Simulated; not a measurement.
## Field-gradient calculation of C

The run: field-gradient calculation of C (P-1, 4 atoms in the cell). Method and program: DFT, PBEsol, PAW with the program's default frozen-core files, scalar-relativistic, no spin polarisation.

The structure derives from an entry of the Crystallography Open Database. It belongs to a series of runs on one base structure; here: equal xy, yz and zx shear strains of +2 %, PAW files. Figures and captions count atoms from 1; the log counts them from 0 in places.

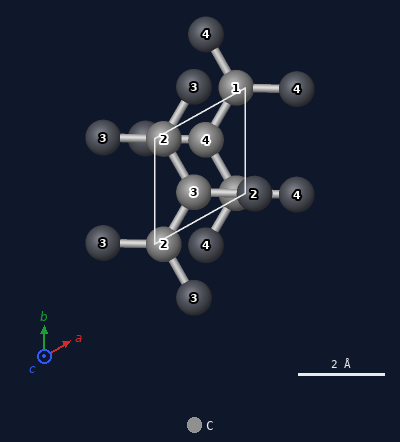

Figure 1. The structure as given in the input (ball-and-stick view of the reduced cell, along the c axis; neighbours outside the cell are drawn fainter; atoms are numbered from 1 in the order of the input). An atom can appear more than once, as a periodic image.

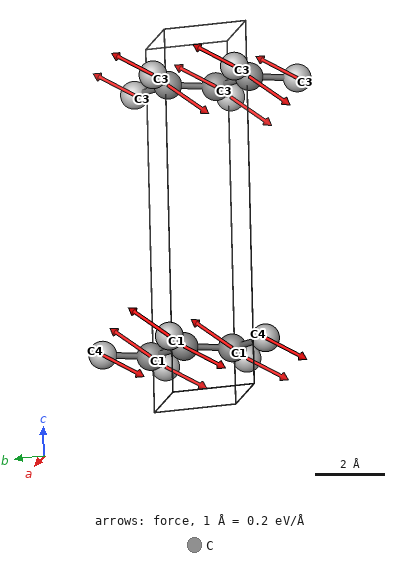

Figure 2. Forces on the atoms as red arrows (ball-and-stick view of the reduced cell, seen at an oblique angle; neighbours outside the cell are drawn fainter; atoms are numbered from 1 in the order of the input). The largest act on C1, C2 (0.32 eV/Å); C3, C4 (0.29 eV/Å). The geometry is not a stationary point of this energy.

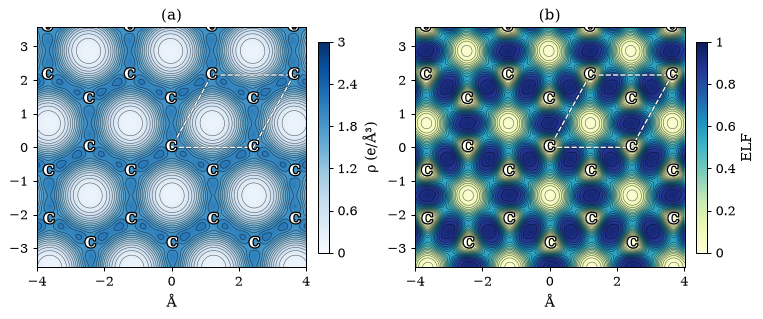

Figure 3. (a) valence charge density (pseudo); (b) electron localisation function on the (001) plane of the conventional cell. Away from the nuclei the density in this plane falls to 0.16 e/Å³ at its lowest. Core electrons are frozen (PAW), so the fields are smoothed inside the atomic spheres.

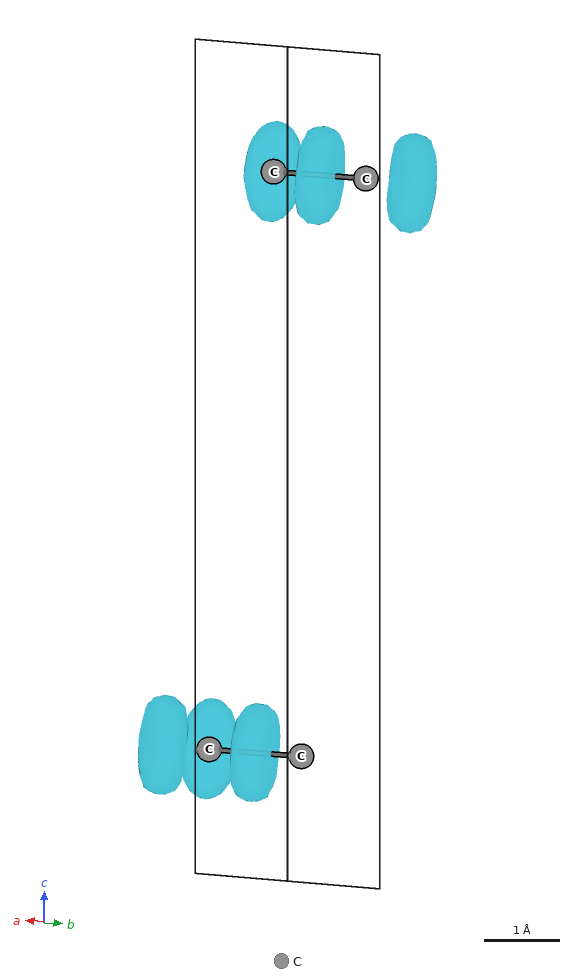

Figure 4. Isosurface of the ELF at 0.8 (cyan), seen along [110]. Core shells and regions of very low density are left out. Sticks mark near contacts. The outline is the cell set on symmetry axes. The ELF exceeds this value in six regions between bonded C–C atoms (shared pairs), counted in one cell of 4 atoms. Profiles from the grid: C–C (1.41 Å): the ELF peaks at about 0.95 between the atoms, as expected for localised, shared-pair bonding.

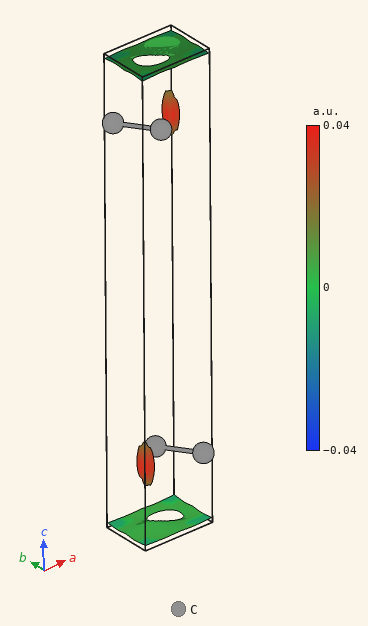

Figure 5. Non-covalent interaction (NCI) plot: the surface where the reduced density gradient is 0.5, for densities under 0.05 a.u., coloured by sign(λ₂)ρ; seen slightly off an axis. The outline is the cell set on symmetry axes. Sheets between layers or molecules: weak, van der Waals-like contact (green); inside the ring or cage of C: steric crowding (red) (×2).

The input that produced these results follows, with the program's output.

Input file
```yaml
crystal:
  lattice:
    - [1.3486008654, 0.833940514, 11.1694013998]
    - [-1.111398055, 0.8093405248, 11.1448014106]
    - [0.0972971896, -1.3087810389, 11.1357971896]
  atoms:
    - { symbol: C, position: [0.05, 0.05, 0.05] }
    - { symbol: C, position: [0.95, 0.95, 0.95] }
    - { symbol: C, position: [0.283, 0.283, 0.283] }
    - { symbol: C, position: [0.717, 0.717, 0.717] }
kpoints:
  mp_grid: { grid: [15, 15, 15] }
scf:
  occupations: { method: fermi_dirac, width: 0.08 }
hamiltonian:
  xc: pbesol
  pseudopotentials: { kind: paw }
output:
  forces: true
  stress: true
  eigenvalues: true
  efg: { contact_densities: true }
  write_density: true
  write_potential: true
  elf: true
  volumetric_format: npy
```

Run as:
```bash
dft run input.yaml --threads 1 --pin off --max-ram 6144MiB --backend cpu --events-out ev --progress --plain --runs-dir out
```

Output
```
basis.fft_grid_basis auto: the FFT boxes are laid along the combinations [[1, -1, 0], [0, 1, 0], [0, -1, 1]] of the cell's own vectors, 2.460, 11.229 and 2.439 Å long. The dense box has 18×80×18 points. Along the cell's own vectors, as sized, it would have 80×80×75, 18.52 times as many. basis.fft_grid_basis: typed keeps the cell's own vectors: state it where this run's energies or levels are differenced outside the engine with another run's, or held beside a run that keeps those vectors. Those combinations have planes normal to reciprocal vector 3, as the cell's own vectors have. Each planar average written beside output.write_density, output.write_potential has a row for each plane of the box: 18. The volumetric files lie along those combinations, not along the cell's own vectors: a cube or XSF file states them, and fields.json those of NumPy files.
Engine: dft, aarch64-unknown-linux-gnu
Pseudopotentials: kind: paw
Pseudopotential: C, paw, valence charge 4, recommended cutoff 420 eV (normal), C.paw
Functional definition: PBEsol
  exchange = pbesol_x
  correlation = pbesol_c
Crystal: 4 atoms, lattice volume = 58.418 Å³
Basis set: ecut = 420 eV, 1101 PW (Γ), FFT grids on a1−a2, a2, −a2+a3, exchange–correlation on 36×160×36 points (8 copies of the dense FFT grid, shifted against one another)
Bands: 12, of which v1, the nominal top of the filled ones, is band 8 counted from 1 (7 counted from 0)
Symmetry: 2 space group operations
Space group: P-1 (ITA 2), of the structure as read, at distance tolerance 3.9e-5 Å
k-points: 1688 of 3375
Non-local potential: C, projectors of the file, l = 0: 2, l = 1: 2, l = 2: 1
PAW form: soft (Blöchl's): semilocal exchange-correlation on the pseudo side does not see the compensation charge
PAW frozen core: C, regenerated for the run's functional, and the local potential with it (the file was generated under x = pbe(κ = 0.804, μ = 0.2195149727645171), c = pbe(β = 0.06672455060314922))
PAW one-centre angular grid: C, 110 points (default); XC on 64 Gauss nodes
Initial density: superposition of atomic densities (neutral atoms: chi_scale 0, normalization atom), corrected by the library's trained network
Initial wavefunctions: pseudopotential atomic-orbital guess
Functional: x = pbesol(κ = 0.804, μ = 0.12345679012345678), c = pbesol(β = 0.046)
SCF iter   1: F=—  HF=-986.725931 eV  |F-HF|=—  |Δ(HF+E_count)|=         —  Δρ=2.99e-3  dr2=5.19e-3  ethr=1.77e-3  ⟨swp⟩=5.8  Hψ=128456  notcnv=0
preconditioner: auto → LDOS  [metal: Δε(μ)=0.055 eV  Ē_g=15.223 eV  σ=0.080 eV  W_gap=0.17  n_scr=6 (ndim 8)  ℏωp=19.4 eV  f_vac=0.397  D(μ)=0.11/eV (n_scr^D=2)  β→1.0]
SCF iter   2: F=—  HF=-986.730204 eV  |F-HF|=—  |Δ(HF+E_count)|=   4.27e-3  Δρ=1.76e-3  dr2=8.19e-3  ethr=3.24e-5  ⟨swp⟩=2.1  Hψ=53351  notcnv=0
SCF iter   3: F=—  HF=-986.728131 eV  |F-HF|=—  |Δ(HF+E_count)|=   2.07e-3  Δρ=6.05e-4  dr2=8.53e-4  ethr=3.24e-5  ⟨swp⟩=2.6  Hψ=40055  notcnv=0
SCF iter   4: F=—  HF=-986.727891 eV  |F-HF|=—  |Δ(HF+E_count)|=   2.40e-4  Δρ=1.31e-4  dr2=2.25e-5  ethr=5.33e-6  ⟨swp⟩=2.5  Hψ=27800  notcnv=0
SCF iter   5: F=—  HF=-986.727888 eV  |F-HF|=—  |Δ(HF+E_count)|=   2.39e-6  Δρ=6.34e-5  dr2=2.24e-6  ethr=1.41e-7  ⟨swp⟩=2.2  Hψ=31577  notcnv=0
SCF iter   6: F=-986.727888 eV  HF=-986.727888 eV  |F-HF|=2.26e-9  |Δ(HF+E_count)|=   5.13e-7  Δρ=3.88e-6  dr2=5.72e-9  ethr=6.25e-10  ⟨swp⟩=9.7  Hψ=169005  notcnv=0
SCF 1 converged in 6 iterations: F = -986.727888 eV  dr2 = 5.72e-9
  greatest PAW one-centre occupation: 0.672 electrons in one spin orbital (limit 2), on the C atom at site 1 (counted from 0), in its partial waves of l = 0
WARN: The output density's exchange-correlation potential varies sharply where the density is thin. Do not read a vacuum level from v_tot or v_xc, or from such a field of the output density. On a cell that repeats whose density bears no net charge and no dipole along the vacuum's axis use v_es (v_loc + v_h of the components); under efield.dipole_correction with no amplitude use v_es + v_field, which holds any external_charges[].barrier, or the levels of the report's work_function block, which leave it out; under a non-zero efield.amplitude the vacuum is tilted and has no level; on a cell that repeats and bears such a dipole with no correction it is tilted too, and efield.dipole_correction with no amplitude gives each side of its ramp a level where efield: is served; in a cell that repeats whose density bears a net charge (total_charge, or a fill off its count) it is curved and has none; of a slab under crystal.periodic whose density bears no net charge use v_es, which has a level on each side, short of where the two are joined; of another it falls or rises all the way out and has none; of a slab beside external_charges read slab_vacuum_level instead, which it has where they leave it neutral. The grid or the basis barely resolves most such structure, and the values can differ between equally converged runs; as a rule a tighter scf.convergence.dr2_threshold does not remove it. Where the density itself ripples (under the LDA too) a higher basis.ecutwfc lessens it. The files hold the spikes' plane waves up to the density's cutoff. Files: v_tot_of_output_density and the like, and their columns of v_z.tsv (output.write_potential); v_xc_of_output_density and the like, and their columns of v_comp_z.tsv (output.write_potential_components). Measured: with its Gaussian average of σ = 0.25 Å subtracted twice, the exchange-correlation potential is over 0.1 eV at 2766 of the grid points where the equally averaged density (valence and model cores) is under 1e-3 e/Å³, and 1.14 eV at the most among them, at an averaged density of 1.8e-5 e/Å³. The input density's (outcome.potential() and, of a run that writes arrays, v_tot and v_xc) is over 0.1 eV, so measured, at 2834 points of its own thin density, 1.33 eV at the most. See output.write_potential in the manual, Limitations
SCF converged after 6 iterations
Free energy (F): -986.727888 eV
Harris-Foulkes:  -986.727888 eV  (|F-HF|=2.26e-9)
Internal energy: -986.725835 eV  (E = F + TS)
E sigma→0 (E₀):  -986.726861 eV
Entropy (-TS):   -0.002053 eV (-0.513 meV/atom)
Fermi energy:    2.484732 eV
--- Per-component energies (eV) ---
  E_band       = -106.689256
  E_kinetic    = 363.195147
  E_local      = -2331.419182  (includes V_loc(G=0)·N_el)
  E_nonlocal   = 109.643665
  E_hartree    = 1008.104036
  E_xc         = -190.320901
  E_vxc        = -236.525735  (∫ρ·V_xc dr)
  E_paw        = -381.912403  (= ΣΔE_a)
  E_vpaw       = -27.792957  (= ΣTr[D̂ρ^β])
  E_aug_tail   = 0.000032  (compensation charges beyond the density's cutoff)
  E_ewald      = 435.899369
  E_core_change = 0.084402  (= ΣΔE_core)
  E_smearing   = -0.002053  (= −TS)
  E_closure    = -0.000000  (closes the sum)
  Σ components = -986.727888   (vs F -986.727888, Δ=0.00e0)
--- Forces (eV/Å), atoms counted from 1 ---
  atom   1  C      0.24332651    -0.00274749     0.20135844
  atom   2  C     -0.24332651     0.00274749    -0.20135844
  atom   3  C      0.24696855     0.00051771     0.15952993
  atom   4  C     -0.24696855    -0.00051771    -0.15952993
  max |Σ_I F_I| component: 0.00e0 eV/Å
--- Stress (GPa, compression-positive) ---
       -0.307557      -5.470677      -0.105750
       -5.470677      -0.264053      -0.086737
       -0.105750      -0.086738       0.370559
  P = ⅓ Tr σ = -0.0670 GPa (-0.670 kbar)
--- PAW observables at the nuclei: V_zz in 10²¹ V/m², potentials from the cell's mean, atoms counted from 1 ---
  atom   1  C  V_zz =    +2.457033   η = 0.1642   by run symmetry: allowed
            electrostatic potential = -408.075832 V   contact ρ = 859.933796 e/Å³
  atom   2  C  V_zz =    +2.457033   η = 0.1642   by run symmetry: allowed
            electrostatic potential = -408.075832 V   contact ρ = 859.933796 e/Å³
  atom   3  C  V_zz =    +2.363619   η = 0.1704   by run symmetry: allowed
            electrostatic potential = -408.095188 V   contact ρ = 859.905015 e/Å³
  atom   4  C  V_zz =    +2.363619   η = 0.1704   by run symmetry: allowed
            electrostatic potential = -408.095188 V   contact ρ = 859.905015 e/Å³
--- Band table (eV; the first three rows and the last of 1688) ---
  k-point 0: bands = ["-17.1324", "-16.9778", "-5.7093", "-4.7094", "-0.5579", "-0.5506", "-0.4776", "-0.4671", "5.6676", "7.5813", "8.5961", "10.5689"]
  k-point 1: bands = ["-17.0265", "-16.8729", "-5.5807", "-4.5849", "-0.9476", "-0.9328", "-0.7439", "-0.7324", "5.8115", "7.7057", "8.7389", "10.7588"]
  k-point 2: bands = ["-16.7093", "-16.5587", "-5.1970", "-4.2138", "-2.0816", "-2.0549", "-1.3219", "-1.3045", "6.2431", "8.0800", "9.1637", "10.8409"]
  k-point 1687: bands = ["-12.3106", "-12.2117", "-10.4361", "-10.3544", "-3.7369", "-3.7098", "-0.4941", "0.0428", "4.1178", "4.6194", "10.2324", "10.4331"]
```

File rho_z.tsv
```
# z_ang	rho[e/angstrom^3]
# format = dft-planar-average/11
# lattice	1.348600865	0.833940514	11.169401400
# lattice	-1.111398055	0.809340525	11.144801411
# lattice	0.097297190	-1.308781039	11.135797190
# sites	4
# site	6	0.016725000	0.016725000	1.672500000
# site	6	0.317775000	0.317775000	31.777500000
# site	6	0.094663500	0.094663500	9.466350000
# site	6	0.239836500	0.239836500	23.983650000
0.000000	3.465293e-1
0.622937	3.425552e-1
1.245874	3.310413e-1
1.868811	3.122596e-1
2.491748	2.868144e-1
3.114685	2.585696e-1
3.737622	2.339093e-1
4.360559	2.168697e-1
4.983496	2.074695e-1
5.606433	2.044898e-1
6.229370	2.074695e-1
6.852307	2.168697e-1
7.475244	2.339093e-1
8.098181	2.585696e-1
8.721118	2.868144e-1
9.344055	3.122596e-1
9.966992	3.310413e-1
10.589929	3.425552e-1
```

File v_z.tsv
```
# z_ang	v_es[eV]	v_tot_of_output_density[eV]	v_es_of_output_density[eV]
# format = dft-planar-average/11
# xc	pbesol
# density_cutoff_ev	1680
# datasets	C=:simpson_from_first_knot:soft:shift=-124771
# lattice	1.348600865	0.833940514	11.169401400
# lattice	-1.111398055	0.809340525	11.144801411
# lattice	0.097297190	-1.308781039	11.135797190
# sites	4
# site	6	0.016725000	0.016725000	1.672500000
# site	6	0.317775000	0.317775000	31.777500000
# site	6	0.094663500	0.094663500	9.466350000
# site	6	0.239836500	0.239836500	23.983650000
0.000000	-1.140266e0	-8.748582e0	-1.140269e0
0.622937	-1.064413e0	-8.631223e0	-1.064415e0
1.245874	-7.751214e-1	-8.225454e0	-7.751246e-1
1.868811	-2.510256e-1	-7.530007e0	-2.510291e-1
2.491748	4.141906e-1	-6.654894e0	4.141877e-1
3.114685	1.119628e0	-5.721488e0	1.119627e0
3.737622	1.807737e0	-4.822066e0	1.807739e0
4.360559	2.406979e0	-4.050167e0	2.406983e0
4.983496	2.808714e0	-3.528122e0	2.808720e0
5.606433	2.947827e0	-3.344493e0	2.947834e0
6.229370	2.808714e0	-3.528122e0	2.808720e0
6.852307	2.406979e0	-4.050167e0	2.406983e0
7.475244	1.807737e0	-4.822066e0	1.807739e0
8.098181	1.119628e0	-5.721488e0	1.119627e0
8.721118	4.141906e-1	-6.654894e0	4.141877e-1
9.344055	-2.510256e-1	-7.530007e0	-2.510291e-1
9.966992	-7.751214e-1	-8.225454e0	-7.751246e-1
10.589929	-1.064413e0	-8.631223e0	-1.064415e0
```

Key numbers

| quantity | value |
| --- | --- |
| outcome | converged |
| space group (tolerance 0.01 Å) | P-1 (2) |
| electrons treated | 16 |
| free energy | −986.7279 eV |
| Fermi energy | 2.485 eV |
| pressure | −0.07 GPa |
| field gradient V_zz (10²¹ V/m²) | C 2.46, C 2.46, C 2.36, C 2.36 |
| largest force (length of the vector) | 0.316 eV/Å |
| hardware | 1 thread of Arm Neoverse V2, 24 GiB of memory available, shared host |
| wall time | 91 s |
| peak memory | 1.2 GiB |

Notes

The program warns: the exchange-correlation potential is rough where the density is thin.
